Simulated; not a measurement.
## Run report: C₄H₈O, single-point calculation

System: C₄H₈O, SMILES CC=C(C)O.
Method: RKS wB97M-V/def2-QZVPP.

The geometry comes from this level: PBE0-D4/def2-TZVP.

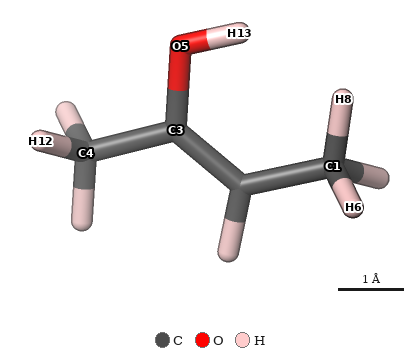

Figure 1. The structure as given in the input (stick view, seen at a tilt; atoms are numbered from 1 in the order of the input). Bond lengths as drawn: C–C 1.33 to 1.49 Å, C–H 1.08 to 1.09 Å, C–O 1.36 Å and H–O 0.96 Å.

Key numbers:

```json
{"quantity": "outcome", "value": "converged"}
{"quantity": "total energy", "value": "−6325.1705 eV"}
{"quantity": "SCF solution under orbital rotations", "value": "stable"}
{"quantity": "HOMO", "value": "−8.45 eV"}
{"quantity": "LUMO", "value": "1.71 eV"}
{"quantity": "hardware", "value": "4 threads of Intel Xeon @ 2.90GHz, 163 GiB of memory available, shared host"}
{"quantity": "wall time", "value": "19 s (CPU time 69 s)"}
{"quantity": "peak memory", "value": "2.1 GiB"}
```

The input:
```yaml
crystal:
  periodic: [false, false, false]
  atoms:
    - {symbol: C, position_ang: [-1.458979, 0.672017, -1.068038]}
    - {symbol: C, position_ang: [-0.515542, -0.306632, -0.452883]}
    - {symbol: C, position_ang: [0.485713, -0.026704, 0.383200]}
    - {symbol: C, position_ang: [1.401161, -1.039459, 0.971448]}
    - {symbol: O, position_ang: [0.807649, 1.224293, 0.813050]}
    - {symbol: H, position_ang: [-1.409795, 0.642132, -2.161108]}
    - {symbol: H, position_ang: [-2.495750, 0.457694, -0.789869]}
    - {symbol: H, position_ang: [-1.267674, 1.709961, -0.777159]}
    - {symbol: H, position_ang: [-0.655177, -1.350568, -0.708659]}
    - {symbol: H, position_ang: [1.145248, -2.040654, 0.628004]}
    - {symbol: H, position_ang: [1.346153, -1.012792, 2.063383]}
    - {symbol: H, position_ang: [2.436616, -0.822051, 0.694646]}
    - {symbol: H, position_ang: [0.200777, 1.858161, 0.418784]}
basis:
  gaussian: {orbitals: "def2-QZVPP.json"}
hamiltonian: {xc: {name: wB97M-V}}
output: {orbitals: {seedname: orbitals}}
```

Launched with:
```bash
dft run in.yaml --threads 4 --pin off --events-out ev --progress --plain --max-ram 10444MiB
```

The program's output:
```
Functional definition: wB97M-V
  name "wB97M-V"
  cite "Mardirossian & Head-Gordon, J. Chem. Phys. 144, 214110 (2016) doi:10.1063/1.4952647"
  cite "Becke, J. Chem. Phys. 107, 8554 (1997) doi:10.1063/1.475007"
  cite "Vydrov & Van Voorhis, J. Chem. Phys. 133, 244103 (2010) doi:10.1063/1.3521275"
  # Of w^i u^j: cxij and so on, Table III.
  parameter omega = 0.3/bohr
  parameter cx = 0.15
  parameter cx01 = 1.007
  parameter cx10 = 0.259
  parameter css00 = 0.443
  parameter css04 = -1.437
  parameter css10 = -4.535
  parameter css20 = -3.390
  parameter css43 = 4.278
  parameter cos00 = 1.000
  parameter cos10 = 1.358
  parameter cos20 = 2.924
  parameter cos21 = -8.812
  parameter cos60 = -1.390
  parameter cos61 = 9.142
  parameter b = 6.0
  parameter c = 0.01
  gx(w, u) = 1 - cx + cx01*u + cx10*w
  gss(w, u) = css00 + css04*u^4 + css10*w + css20*w^2 + css43*w^4*u^3
  gos(w, u) = cos00 + cos10*w + (cos20 + cos21*u)*w^2 + (cos60 + cos61*u)*w^6
  exchange = spin_sum(e_x_unif_sr(omega)*gx(b97_w, b97_u_x)) + cx*exact_x_sr(omega) + exact_x_lr(omega)
  correlation = spin_sum(e_c_pw_mod_same_spin*gss(b97_w, b97_u_same))
      + integral(e_c_pw_mod_opposite_spin*gos(b97_w_opposite, b97_u_opposite)) + vv10(b, c)
1374 factors; their error is unknown
403 factors; integrals over basis functions are off by at most 6.6e-6 eV
mean field evaluation 1: about -6318.3564 eV, gradient 5.7e1 eV
mean field evaluation 2: about -6321.6089 eV, gradient 4.3e1 eV
mean field evaluation 4: about -6325.1583 eV, gradient 2.5e0 eV
mean field evaluation 8: about -6325.1745 eV, gradient 5.8e-2 eV
mean field evaluation 16: about -6325.1704 eV, gradient 4.8e-5 eV
mean field -6325.17043907 eV, -232.4457262813 hartree, gradient 4.8e-5 eV, S^2 0.000000; 0 other end points of the search recorded, 0 dependent functions left out
reference -6325.17050263 eV, -232.4457286170 hartree; 20, 20 occupied and 505, 505 virtual orbitals, 1374 factors
Total energy: -6325.17050263 eV, -232.4457286170 hartree
```

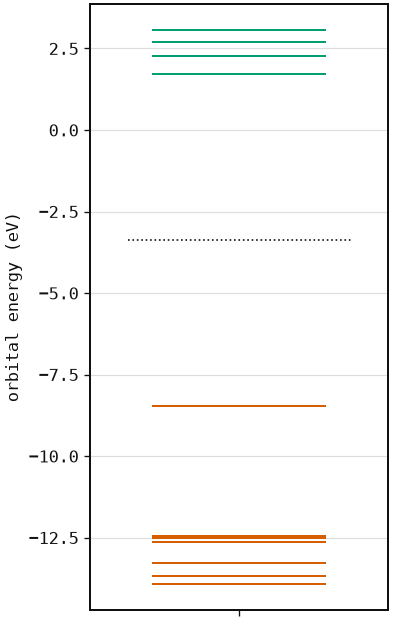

Figure 2. Orbital energies near the frontier; the dotted line parts filled from empty levels, and levels within 0.02 eV of each other stand side by side. Highest filled −8.45 eV, lowest empty 1.71 eV, 10.16 eV apart.
